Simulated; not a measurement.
# From HSE06 to G0W0: HgS (P3_221)

How far does one-shot GW move the HSE06 gap of HgS (P3_221)?

Program: the unnamed code. Level of theory: HSE06, then G0W0 on it, plane waves, PAW. Results are calculated unless marked as measured.

### Step 1. Starting point

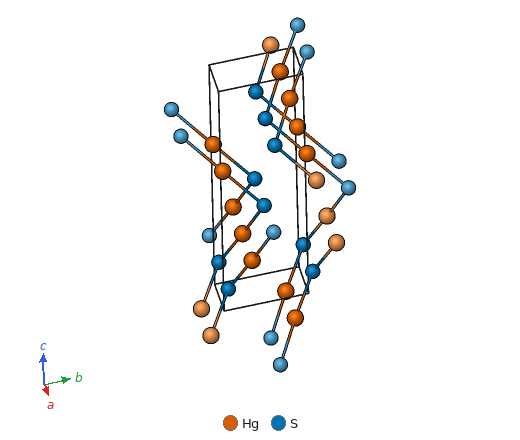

The cell as given, slightly off an axis (mercury orange, sulfur blue). 2×1×1 cells are drawn. Some periodic images of atoms are drawn too.

The cell and positions are those that the Materials Project relaxed with its own functionals (PBE, PBE+U or r2SCAN), kept fixed. Spin-orbit coupling is left out unless a step names it. The default PAW set here is soft_2. Its files were made with PBE.

### Step 2. HSE06 levels on the mesh and at listed points

HSE06 mixes in a quarter of exact exchange at short range.

This step: DFT, HSE06, plane waves, PAW.

The input, input.yaml:

```yaml
crystal:
  lattice:
    - [4.4307081365, 0.0, 0.0]
    - [-2.2153540683, 3.837105803, 0.0]
    - [0.0, 0.0, 9.745591]
  atoms:
    - { symbol: Hg, position: [0.24155, 0.0, 0.66666667] }
    - { symbol: Hg, position: [0.75845, 0.75845, 0.0] }
    - { symbol: Hg, position: [0.0, 0.24155, 0.33333333] }
    - { symbol: S, position: [0.543488, 0.0, 0.16666667] }
    - { symbol: S, position: [0.456512, 0.456512, 0.5] }
    - { symbol: S, position: [0.0, 0.543488, 0.83333333] }
kpoints:
  mp_grid: { grid: [6, 6, 2] }
  band_path:
    path:
      - [0.0, 0.0, 0.0]
      - [0.5, 0.0, 0.0]
      - [0.33333333, 0.33333333, 0.0]
      - [0.0, 0.0, 0.5]
      - [0.5, 0.0, 0.5]
      - [0.33333333, 0.33333333, 0.5]
      - [0.0, 0.0, 0.3]
    npoints: 1
hamiltonian:
  xc: hse06
scf:
  occupations: { method: fixed }
  n_extra_bands: 6
output:
  eigenvalues: true
  write_density: true
  write_potential: true
  elf: true
  volumetric_format: npy
```

Launch:

```sh
$ dft run input.yaml --threads 3 --pin off --max-ram 64512MiB --backend cuda --events-out ev --progress --plain --runs-dir out --devices 1 --max-vram 24GiB  # rebuilt from the run's record
```

Numbers of over 12 decimals in the logs are rounded to 6 here.

The log of the run:

```text
scf.n_extra_bands = 6 over 39 filled bands (N_el = 78.0): the run solves 45 bands
GPUs: using 1 of 1 available (devices: 1).
Engine: dft, x86_64-unknown-linux-gnu
Pseudopotentials: kind: paw
Pseudopotential: Hg, paw, valence charge 20, recommended cutoff 420 eV (normal), Hg.paw
Pseudopotential: S, paw, valence charge 6, recommended cutoff 420 eV (normal), S.paw
Functional definition: HSE06
  parameter a = 0.25
  parameter omega = 0.11/bohr
  exchange = pbe_x - a*pbe_x_sr(omega) + a*exact_x_sr(omega)
  correlation = pbe_c
davidson cushion auto → on  (no smearing: the cushion is to keep the highest requested band from converging to the state above it; pin scf.eigensolver.cushion to override)
device memory: the entry about to start is reckoned to put 2.5 GiB on a device that reports 72.8 GiB free (of which the cap on the GPU budget leaves the run 24.0 GiB)
GPU FFT provider: cuFFT
GPU libraries: cuBLAS 13.8.2, cuFFT 12.4.0, cuSOLVER 12.3.4
Crystal: 6 atoms, lattice volume = 165.686 Å³
Basis set: ecut = 420 eV, 3267 PW (Γ)
Bands: 45, of which v1, the nominal top of the filled ones, is band 39 counted from 1 (38 counted from 0)
Symmetry: 6 space group operations
Space group: P3221 (ITA 154), of the structure as read, at distance tolerance 5.5e-5 Å
k-points: 14 of 72 (time reversal used)
Non-local potential: Hg, projectors of the file, l = 0: 3, l = 1: 2, l = 2: 2, l = 3: 1
Non-local potential: S, projectors of the file, l = 0: 2, l = 1: 2, l = 2: 2
PAW form: soft (Blöchl's): semilocal exchange-correlation on the pseudo side does not see the compensation charge
PAW frozen core: Hg, regenerated for the run's functional, and the local potential with it (the file was generated under x = pbe(κ = 0.804, μ = 0.219515), c = pbe(β = 0.066725))
PAW frozen core: S, regenerated for the run's functional, and the local potential with it (the file was generated under x = pbe(κ = 0.804, μ = 0.219515), c = pbe(β = 0.066725))
PAW one-centre angular grid: Hg, 590 points (default); XC on 64 Gauss nodes
PAW one-centre angular grid: S, 110 points (default); XC on 64 Gauss nodes
Initial density: superposition of atomic densities (neutral atoms: chi_scale 0, normalization atom), corrected by the library's trained network
Initial wavefunctions: pseudopotential atomic-orbital guess
GPU buffer pool allocated for 64800 grid points (all kernels)
GPU transforms: local potential and band sums: pruned to the plane-wave sphere, on 30×30×72
Functional: x = pbe(κ = 0.804, μ = 0.219515), c = pbe(β = 0.066725), warm-up for x = pbe(κ = 0.804, μ = 0.219515) + 0.25 (exact − pbe) at short range (hse, ω = 0.207870 Å⁻¹), c = pbe(β = 0.066725); HSE06 as pw.x's `hse` composes it (authors' and Libxc's form: `xc: wpbeh`)
SCF iter   1: F=—  HF=-44147.462832 eV  |F-HF|=—  |Δ(HF+E_count)|=         —  Δρ=2.52e-3  dr2=8.63e-3  ethr=1.77e-3  ⟨swp⟩=8.9  Hψ=2754  notcnv=0
preconditioner: auto → none  [insulator: Δε(μ)=1.710 eV  Ē_g=9.278 eV  n_scr=36 (ndim 8)  ℏωp=21.2 eV  f_vac=0.078]
SCF iter   2: F=—  HF=-44147.462536 eV  |F-HF|=—  |Δ(HF+E_count)|=   2.96e-4  Δρ=9.26e-4  dr2=1.48e-3  ethr=1.11e-5  ⟨swp⟩=4.1  Hψ=2027  notcnv=0
iter 3 solved again at ethr=1.42e-7 eV; its pass at ethr=1.90e-6 eV (dr2=1.10e-4 eV) is discarded
SCF iter   3: F=-44147.462559 eV  HF=-44147.462361 eV  |F-HF|=1.98e-4  |Δ(HF+E_count)|=   1.74e-4  Δρ=4.41e-4  dr2=1.11e-4  ethr=1.42e-7  ⟨swp⟩=2.0  Hψ=3178  notcnv=0
SCF 1 stopped early in 3 iterations: F = -44147.462559 eV  dr2 = 1.11e-4
  greatest PAW one-centre occupation: 1.000 electrons in one spin orbital (limit 2), on the Hg atom at site 2 (counted from 0), in its partial waves of l = 0
device memory: the entry about to start is reckoned to put 3.1 GiB (of the 3.2 GiB reckoned in all, the device holds 0.1 GiB already) on a device that reports 73.1 GiB free (of which the cap on the GPU budget leaves the run 24.0 GiB)
GPU FFT provider: cuFFT
GPU libraries: cuBLAS 13.8.2, cuFFT 12.4.0, cuSOLVER 12.3.4
Initial density: handed on by an earlier stage of this run
Initial wavefunctions: those handed on with the density
GPU buffer pool allocated for 64800 grid points (all kernels)
GPU transforms: local potential and band sums: pruned to the plane-wave sphere, on 30×30×72
Functional: x = pbe(κ = 0.804, μ = 0.219515) + 0.25 (exact − pbe) at short range (hse, ω = 0.207870 Å⁻¹), c = pbe(β = 0.066725); HSE06 as pw.x's `hse` composes it (authors' and Libxc's form: `xc: wpbeh`)
Exchange kernel: α = 0.2500, screened, ω = 0.2079 Å⁻¹, Wigner–Seitz truncation, v(0) = 1046.2009 eV·Å³, q-mesh 6×6×2, nearest image of the exchange supercell L = 19.49 Å, pair-density grid 20×20×45, without the augmentation charges, whose exchange is taken in its separable form by FFT convolution over the k-point mesh (sized by the pseudopotential files, 27×27×72 at the most), smooth part of the exact exchange by density-matrix convolution in up to 4.81 GiB of GPU memory as planned if the GPU has room (build and FFT work areas not counted)
Frozen-core exchange: fock
SCF iter   1: F=—  HF=-44159.021660 eV  |F-HF|=—  |Δ(HF+E_count)|=         —  Δρ=7.69e-3  dr2=7.38e-2  ethr=1.42e-6  ⟨swp⟩=6.4  Hψ=3103  notcnv=0
preconditioner: auto → none  [insulator: Δε(μ)=2.582 eV  Ē_g=11.059 eV  n_scr=36 (ndim 8)  ℏωp=21.2 eV  f_vac=0.077]
SCF iter   2: F=—  HF=-44158.998165 eV  |F-HF|=—  |Δ(HF+E_count)|=   2.35e-2  Δρ=3.14e-3  dr2=1.03e-2  ethr=1.42e-6  ⟨swp⟩=4.0  Hψ=2426  notcnv=0
SCF iter   3: F=—  HF=-44159.024885 eV  |F-HF|=—  |Δ(HF+E_count)|=   2.67e-2  Δρ=2.04e-3  dr2=3.74e-3  ethr=1.42e-6  ⟨swp⟩=4.0  Hψ=2307  notcnv=0
SCF iter   4: F=—  HF=-44159.023823 eV  |F-HF|=—  |Δ(HF+E_count)|=   1.06e-3  Δρ=5.88e-4  dr2=3.10e-4  ethr=1.42e-6  ⟨swp⟩=3.0  Hψ=1797  notcnv=0
SCF iter   5: F=—  HF=-44159.024328 eV  |F-HF|=—  |Δ(HF+E_count)|=   5.06e-4  Δρ=2.09e-4  dr2=5.92e-5  ethr=3.27e-7  ⟨swp⟩=3.5  Hψ=1606  notcnv=0
SCF iter   6: F=-44159.024311 eV  HF=-44159.024312 eV  |F-HF|=3.84e-7  |Δ(HF+E_count)|=   1.66e-5  Δρ=2.95e-5  dr2=4.68e-6  ethr=7.10e-8  ⟨swp⟩=3.0  Hψ=1757  notcnv=0
SCF 2 stopped early in 6 iterations: F = -44159.024311 eV  dr2 = 4.68e-6
  greatest PAW one-centre occupation: 1.001 electrons in one spin orbital (limit 2), on the Hg atom at site 2 (counted from 0), in its partial waves of l = 0
hybrid outer 1: dexx = +3.280e-2 eV, tail = 8.80e-5 eV
GPU FFT provider: cuFFT
GPU libraries: cuBLAS 13.8.2, cuFFT 12.4.0, cuSOLVER 12.3.4
GPU buffer pool allocated for 64800 grid points (all kernels)
GPU transforms: local potential and band sums: pruned to the plane-wave sphere, on 30×30×72
Exchange kernel: α = 0.2500, screened, ω = 0.2079 Å⁻¹, Wigner–Seitz truncation, v(0) = 1046.2009 eV·Å³, q-mesh 6×6×2, nearest image of the exchange supercell L = 19.49 Å, pair-density grid 20×20×45, without the augmentation charges, whose exchange is taken in its separable form by FFT convolution over the k-point mesh (sized by the pseudopotential files, 27×27×72 at the most), smooth part of the exact exchange by density-matrix convolution in up to 4.81 GiB of GPU memory as planned if the GPU has room (build and FFT work areas not counted)
Frozen-core exchange: fock
SCF iter   1: F=—  HF=-44159.024342 eV  |F-HF|=—  |Δ(HF+E_count)|=         —  Δρ=5.65e-5  dr2=2.02e-6  ethr=5.64e-7  ⟨swp⟩=3.0  Hψ=1589  notcnv=0
preconditioner: auto → none  [insulator: Δε(μ)=2.626 eV  Ē_g=11.009 eV  n_scr=36 (ndim 8)  ℏωp=21.2 eV  f_vac=0.079]
iter 2 solved again at ethr=2.01e-10 eV; its pass at ethr=2.46e-9 eV (dr2=1.57e-7 eV) is discarded
SCF iter   2: F=—  HF=-44159.024341 eV  |F-HF|=—  |Δ(HF+E_count)|=   5.47e-7  Δρ=1.92e-5  dr2=2.42e-7  ethr=2.01e-10  ⟨swp⟩=2.1  Hψ=3073  notcnv=0
SCF iter   3: F=-44159.024342 eV  HF=-44159.024342 eV  |F-HF|=9.84e-9  |Δ(HF+E_count)|=   4.73e-7  Δρ=2.43e-6  dr2=1.36e-8  ethr=2.01e-10  ⟨swp⟩=4.9  Hψ=1921  notcnv=0  defer=7
SCF 3 converged in 3 iterations: F = -44159.024342 eV  dr2 = 1.36e-8
  greatest PAW one-centre occupation: 1.001 electrons in one spin orbital (limit 2), on the Hg atom at site 1 (counted from 0), in its partial waves of l = 0
hybrid outer 2: dexx = +1.047e-6 eV, tail = 8.08e-8 eV, Δε = 1.72e-3 eV (about 5.34e-5 eV left of the loop's levels)
device memory: the entry about to start is reckoned to put 1.0 GiB on a device that reports 71.7 GiB free (of which the cap on the GPU budget leaves the run 24.0 GiB)
NSCF: frozen V_eff on 7 k-points
hybrid SCF converged: 2 outer / 9 inner (+3 warm-up), last move |dexx| = 1.05e-6 eV, tail = 8.08e-8 eV
Stability not checked: this state was not tested for a lower state beside it, because the functional holds exact exchange (a hybrid, or Hartree-Fock), whose exchange loop this test does not read (fock_operator; see scf.lower_state_search)
Free energy (F): -44159.024342 eV
Frozen-core exchange: fock
Harris-Foulkes:  -44159.024342 eV  (|F-HF|=9.84e-9)
Internal energy: -44159.024342 eV  (E = F + TS)
E sigma→0 (E₀):  -44159.024342 eV
Fermi energy:    5.790859 eV
--- Per-component energies (eV) ---
  E_band       = -1756.730076
  E_kinetic    = 2123.537188
  E_local      = -10652.640130  (includes V_loc(G=0)·N_el)
  E_nonlocal   = 310.327472
  E_hartree    = 4515.243721
  E_xc         = -757.787512
  E_vxc        = -828.810560  (∫ρ·V_xc dr)
  E_exx        = -266.274339  (= α·E_x^exact, valence–valence)
  E_paw        = -31569.674725  (= ΣΔE_a)
  E_vpaw       = -1207.089796  (= ΣTr[D̂ρ^β])
  E_aug_tail   = 0.002810  (compensation charges beyond the density's cutoff)
  E_ewald      = -7855.982503
  E_core_change = -5.776325  (= ΣΔE_core)
  E_smearing   = -0.000000  (= −TS)
  E_closure    = 0.000000  (closes the sum)
  Σ components = -44159.024342   (vs F -44159.024342, Δ=0.00e0)
--- Band table (eV; the first three rows and the last of 14) ---
  k-point 0: bands = [... 35 lower, 4.6368, 5.6622, 5.7849, 5.7849, 8.4164, 10.2933, 10.2933, 11.7202, ... 2 higher]
  k-point 1: bands = [... 35 lower, 4.7239, 5.7322, 5.7909, 5.7909, 9.3149, 9.3149, 9.9754, 11.6844, ... 2 higher]
  k-point 2: bands = [... 35 lower, 4.8117, 5.2814, 5.5078, 5.7321, 8.8550, 10.5424, 10.7512, 11.1953, ... 2 higher]
  k-point 13: bands = [... 35 lower, 4.0809, 4.4250, 4.4250, 5.3130, 9.9793, 10.4250, 10.4250, 11.7538, ... 2 higher]
```

The job ended after 29 s (1 × NVIDIA H100 80GB HBM3 (shared by 3 runs) with 3 threads of AMD EPYC 7R13 (Zen 3), shared host; peak memory 1.5 GiB).

This step gave:

```
gap                     : 2.606 eV
valence top at          : k = (0.000, 0.000, 0.300)
conduction bottom at    : Γ
least direct gap        : 2.631 eV
exact-exchange fraction : 0.25
```

Over mesh and listed points the gap is 2.606 eV, from k = (0.000, 0.000, 0.300) to k = Γ. The least direct gap found is 2.631 eV, at k = Γ. On the 6×6×2 mesh alone the same run gives 2.626 eV, so that mesh misses an edge of HSE06: 2.626 − 2.606 = +0.020 eV.

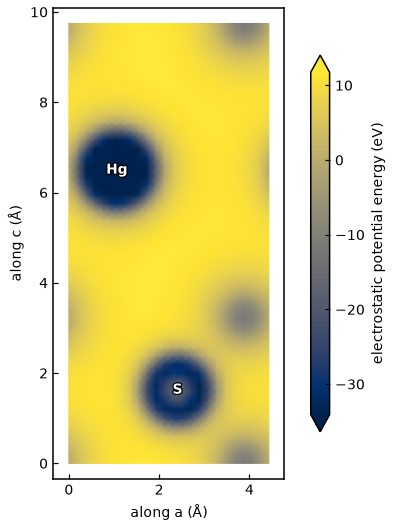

Electrostatic potential energy in the ac plane at fractional y = 1.000, with atoms of Hg and S within 0.2 Å of it. With pseudopotentials it is smooth inside the atoms' cores, unlike the true potential.

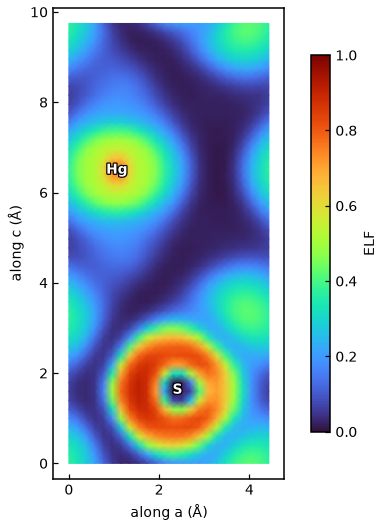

ELF in the ac plane at fractional y = 1.000, with atoms of Hg and S within 0.2 Å of it. It is the smooth field of the valence electrons, not physical close to the nuclei.

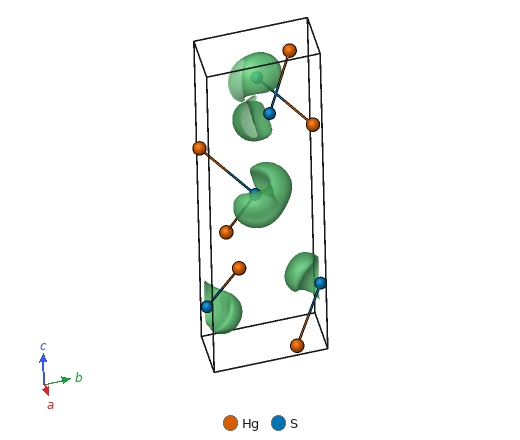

Surface of ELF = 0.85.

[end of part 1 of 2]

[Paths, hosts, dates, memory and timing lines, banners, echoed tables and standing remarks are left out of the program output.]

[Logs are printed without paths, hosts, clocks, repeated set-up lines and the standing remarks that a program may print on its own settings, such as how far it seeks lower states.]

[Runs of the session that timed out or met a known fault of the program may be left out.]

[Cells called generated may have been cut or substituted from an entry of the Crystallography Open Database or the Materials Project.]

[Hosts, paths, dates, database ids (printed as entryN), source tags and the programs' standing remarks are cut or masked in the printed files.]

[Where an RPA ε∞ is given, it is that of the G0W0 mesh and is not shown converged in it. Names of k-points follow the symmetry that the program found, which can be lower than the space group named. Band edges on a path are those of the sampled points; other points can move an edge, and change direct to indirect where valleys lie close.]

[Hybrid gaps are those of their k-mesh and are not shown converged in it.]
